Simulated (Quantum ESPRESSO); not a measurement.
# The crystal structure of PrCoSi

PrCoSi in the tetragonal space group P4/nmm, a = 3.896 Å and c = 7.185 Å. Cell and atoms were relaxed with LDA in Quantum ESPRESSO.

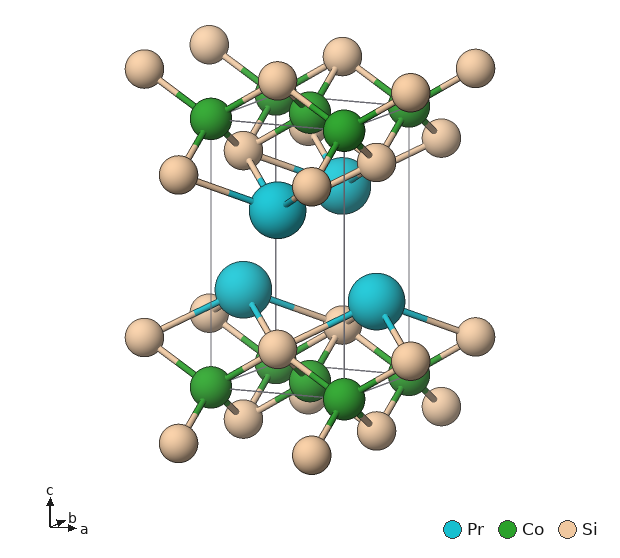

Thin lines mark the conventional cell. Atoms beyond the cell are drawn where they complete the neighbours of those inside.

Each Pr has four Si neighbours, 2.97 Å away. Around each Co lie four Si, at the corners of a distorted tetrahedron, 2.27 Å away. The CoSi₄ tetrahedra share edges and corners with one another. Each Si is bound to four Co and four Pr. The bonds drawn link the atoms into layers; none run from one layer to the next.

The conventional cell holds 2 formula units in 109.1 Å³, which makes a density of 6.94 g/cm³. Whether PrCoSi takes this structure at room conditions isn't tested here.

Cost of the run (Quantum ESPRESSO's pw.x, cell relaxation, LDA, spin-polarised, PrCoSi, 6 atoms, k-mesh 6×6×4, cutoff 1306.1 eV): 49 min of wall time on 4 MPI ranks of Arm Neoverse V1, shared host.

[This study's Quantum ESPRESSO runs used version 7.5.]
